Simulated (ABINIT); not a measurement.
Optical-spectrum calculation, with input and output: MgS (part 1 of 2)

MgS (2 atoms in the cell), computed with Kohn-Sham DFT of a periodic cell, PBEsol, PseudoDojo NC SR PBEsol v0.4.1 standard, no spin polarisation (ABINIT 10.8.3).

The structure derives from an entry of the Crystallography Open Database.

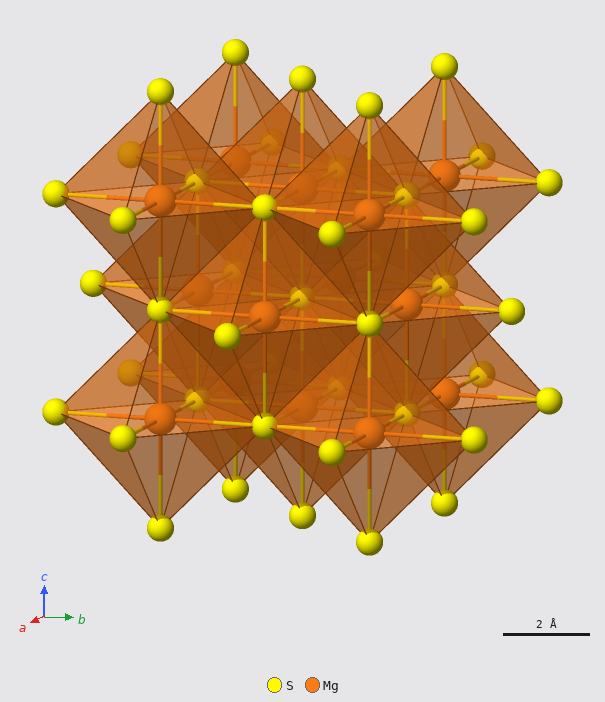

Fig. 1: The structure (polyhedral view of the cell 4 times as large as that of the calculation, set on its symmetry axes, seen slightly off an axis; polyhedra are completed across the faces of the cell). An atom can appear more than once, as a periodic image.

### The input
```
# Datasets
ndtset 3

# Pseudopotentials
pp_dirpath "./"
pseudos "S.upf, Mg.upf"

# Structure
acell 6.9528480039 6.9528480039 6.9528480039
rprim
     0.0000000000     0.7071067812     0.7071067812
     0.7071067812     0.0000000000     0.7071067812
     0.7071067812     0.7071067812     0.0000000000
ntypat 2
znucl 16 12
natom 2
typat 1 2
xred
            1/2            1/2            1/2
            0.0            0.0            0.0

# Plane-wave basis
ecut 38.0

# k points
ngkpt 6 6 6
nshiftk 4
shiftk
     0.5000000000     0.5000000000     0.5000000000
     0.5000000000     0.0000000000     0.0000000000
     0.0000000000     0.5000000000     0.0000000000
     0.0000000000     0.0000000000     0.5000000000
istwfk *1

# Exchange and correlation
ixc -116133

# Bands and occupations
occopt 1

# SCF cycle
nstep 80
diemac 6.0

# Output
iomode 3
prteig 0
prtebands 0

# Dataset 1: ground state
nband1 8
tolvrs1 1.0e-12
prtden1 1
prtwf1 0
kptopt1 1

# Dataset 2: empty bands at fixed density
iscf2 -2
getden2 1
nband2 20
nbdbuf2 4
tolwfr2 1.0e-12
nstep2 120
prtden2 0
kptopt2 1

# Dataset 3: wave functions and velocity matrix elements in the full zone
optdriver3 8
wfk_task3 "wfk_optics_fullbz"
getwfk3 2
nband3 16
kptopt3 1
prtevk3 1
inclvkb3 2
```

### File optic.abi
```
&FILES
 ddkfile_1 = 'runo_DS3_1_EVK.nc',
 ddkfile_2 = 'runo_DS3_2_EVK.nc',
 ddkfile_3 = 'runo_DS3_3_EVK.nc',
 wfkfile = 'runo_DS3_WFK.nc'
/
&PARAMETERS
 broadening = 0.007350,
 domega = 0.002,
 maxomega = 0.8,
 scissor = 0.036749,
 tolerance = 0.002
/
&COMPUTATIONS
 num_lin_comp = 1,
 lin_comp = 11,
 num_nonlin_comp = 0
/
```

Command:
```bash
abinit run.abi > log 2>&1
optic optic.abi > optic.log 2>&1
```

### The program's output
```
.Version 10.8.3 of ABINIT
 DATASET    1 : space group Fm -3 m (#225); Bravais cF (face-center cubic)
================================================================================
 Values of the parameters that define the memory need for DATASET  1.
     intxc =       0    ionmov =       0      iscf =       7    lmnmax =       6
     lnmax =       6     mgfft =      40  mpssoang =       3    mqgrid =    3001
     natom =       2  nloc_mem =       1    nspden =       1   nspinor =       1
    nsppol =       1      nsym =      48    n1xccc =    2501    ntypat =       2
    occopt =       1   xclevel =       2
       mpw =        2691          nfft =       64000          nkpt =          28
================================================================================
================================================================================

 DATASET    2 : space group Fm -3 m (#225); Bravais cF (face-center cubic)
================================================================================
 Values of the parameters that define the memory need for DATASET  2.
     intxc =       0    ionmov =       0      iscf =      -2    lmnmax =       6
     lnmax =       6     mgfft =      40  mpssoang =       3    mqgrid =    3001
     natom =       2  nloc_mem =       1    nspden =       1   nspinor =       1
    nsppol =       1      nsym =      48    n1xccc =    2501    ntypat =       2
    occopt =       1   xclevel =       2
       mpw =        2691          nfft =       64000          nkpt =          28
================================================================================
================================================================================

 DATASET    3 : space group Fm -3 m (#225); Bravais cF (face-center cubic)
================================================================================
 Values of the parameters that define the memory need for DATASET  3.
     intxc =       0    ionmov =       0      iscf =       7    lmnmax =       6
     lnmax =       6     mgfft =      40  mpssoang =       3    mqgrid =    3001
     natom =       2  nloc_mem =       1    nspden =       1   nspinor =       1
    nsppol =       1      nsym =      48    n1xccc =    2501    ntypat =       2
    occopt =       1   xclevel =       2
       mpw =        2691          nfft =       64000          nkpt =          28
================================================================================
================================================================================

--------------------------------------------------------------------------------
------------- Echo of variables that govern the present computation ------------
--------------------------------------------------------------------------------
 -outvars: echo values of preprocessed input variables --------
            acell      6.9528480039E+00  6.9528480039E+00  6.9528480039E+00 Bohr
              amu      3.20660000E+01  2.43050000E+01
           diemac      6.00000000E+00
             ecut      3.80000000E+01 Hartree
           getden1          0
           getden2          1
           getden3          0
           getwfk1          0
           getwfk2          0
           getwfk3          2
             iscf1          7
             iscf2         -2
             iscf3          7
              ixc     -116133
           jdtset        1    2    3
         kptrlatt        6   -6    6     -6    6    6     -6   -6    6
          kptrlen      5.89968717E+01
            natom           2
            nband1          8
            nband2         20
            nband3         16
           nbdbuf1          0
           nbdbuf2          4
           nbdbuf3          0
           ndtset           3
            ngfft          40      40      40
             nkpt          28
            nstep1         80
            nstep2        120
            nstep3         80
             nsym          48
           ntypat           2
        optdriver1          0
        optdriver2          0
        optdriver3          8
           prtden1          1
           prtden2          0
           prtden3          1
        prtebands           0
           prteig           0
           prtevk1          0
           prtevk2          0
           prtevk3          1
            prtwf1          0
            prtwf2          1
            prtwf3          1
            rprim      0.0000000000E+00  7.0710678120E-01  7.0710678120E-01
                       7.0710678120E-01  0.0000000000E+00  7.0710678120E-01
                       7.0710678120E-01  7.0710678120E-01  0.0000000000E+00
           shiftk      5.00000000E-01  5.00000000E-01  5.00000000E-01
          spgroup         225
           tolvrs1     1.00000000E-12
           tolvrs2     0.00000000E+00
           tolvrs3     0.00000000E+00
           tolwfr1     0.00000000E+00
           tolwfr2     1.00000000E-12
           tolwfr3     0.00000000E+00
            typat      1  2
         wfk_task1          0
         wfk_task2          0
         wfk_task3          7
           xangst      2.6016499983E+00  2.6016499983E+00  2.6016499983E+00
                       0.0000000000E+00  0.0000000000E+00  0.0000000000E+00
            xcart      4.9164059722E+00  4.9164059722E+00  4.9164059722E+00
                       0.0000000000E+00  0.0000000000E+00  0.0000000000E+00
             xred      5.0000000000E-01  5.0000000000E-01  5.0000000000E-01
                       0.0000000000E+00  0.0000000000E+00  0.0000000000E+00
            znucl       16.00000   12.00000

================================================================================

 chkinp: Checking input parameters for consistency, jdtset=   1.

 chkinp: Checking input parameters for consistency, jdtset=   2.

 chkinp: Checking input parameters for consistency, jdtset=   3.

================================================================================
== DATASET  1 ==================================================================

--- !DatasetInfo
iteration_state: {dtset: 1, }
dimensions: {natom: 2, nkpt: 28, mband: 8, nsppol: 1, nspinor: 1, nspden: 1, mpw: 2691, }
cutoff_energies: {ecut:  38.0, pawecutdg:  -1.0, }
electrons: {nelect:   1.60000000E+01, charge:   0.00000000E+00, occopt:   1.00000000E+00, tsmear:   1.00000000E-02, }
meta: {optdriver: 0, ionmov: 0, optcell: 0, iscf: 7, paral_kgb: 0, }
...

 Real(R)+Recip(G) space primitive vectors, cartesian coordinates (Bohr,Bohr^-1):
 R(1)=  0.0000000  4.9164060  4.9164060  G(1)= -0.1017003  0.1017003  0.1017003
 R(2)=  4.9164060  0.0000000  4.9164060  G(2)=  0.1017003 -0.1017003  0.1017003
 R(3)=  4.9164060  4.9164060  0.0000000  G(3)=  0.1017003  0.1017003 -0.1017003
 Unit cell volume ucvol=  2.3766937E+02 bohr^3
 Angles (23,13,12)=  6.00000000E+01  6.00000000E+01  6.00000000E+01 degrees

 getcut: wavevector=  0.0000  0.0000  0.0000  ngfft=  40  40  40
         ecut(hartree)=     38.000   => boxcut(ratio)=   2.07320

--- Pseudopotential description ------------------------------------------------
- pspini: atom type   1  psp file is ./S.upf
  16.00000   6.00000  180301                  znucl, zion, pspdat
12 -116133 2 -1 1146                          pspcod,pspxc,lmax,lloc,mmax
     nproj     2     2     2

- pspini: atom type   2  psp file is ./Mg.upf
  12.00000  10.00000  180301                  znucl, zion, pspdat
12 -116133 1 -1 1510                          pspcod,pspxc,lmax,lloc,mmax
     nproj     2     2     0

   2.86410798E+02                                ecore*ucvol(ha*bohr**3)
--------------------------------------------------------------------------------

================================================================================

--- !BeginCycle
iteration_state: {dtset: 1, }
solver: {iscf: 7, nstep: 80, nline: 4, wfoptalg: 0, }
tolerances: {tolvrs: 1.00E-12, }
...

     iter   Etot(hartree)      deltaE(h)  residm     vres2
 ETOT  1  -70.381847121687    -7.038E+01 6.942E-01 1.121E+02
 ETOT  2  -70.429428948442    -4.758E-02 1.297E-06 1.258E+01
 ETOT  3  -70.431106200943    -1.677E-03 1.541E-05 1.643E-01
 ETOT  4  -70.431119112801    -1.291E-05 1.067E-07 1.988E-03
 ETOT  5  -70.431119322132    -2.093E-07 7.982E-09 3.250E-04
 ETOT  6  -70.431119384065    -6.193E-08 9.746E-10 1.805E-06
 ETOT  7  -70.431119384193    -1.273E-10 1.113E-12 3.237E-08
 ETOT  8  -70.431119384190     2.913E-12 2.973E-14 7.820E-11
 ETOT  9  -70.431119384192    -2.416E-12 1.547E-16 4.405E-13

 At SCF step    9       vres2   =  4.41E-13 < tolvrs=  1.00E-12 =>converged.
```

The ABINIT run behind this (2 atoms in its input) took 86 s on one thread of Arm Neoverse V1. The host was shared, so the time is rough.
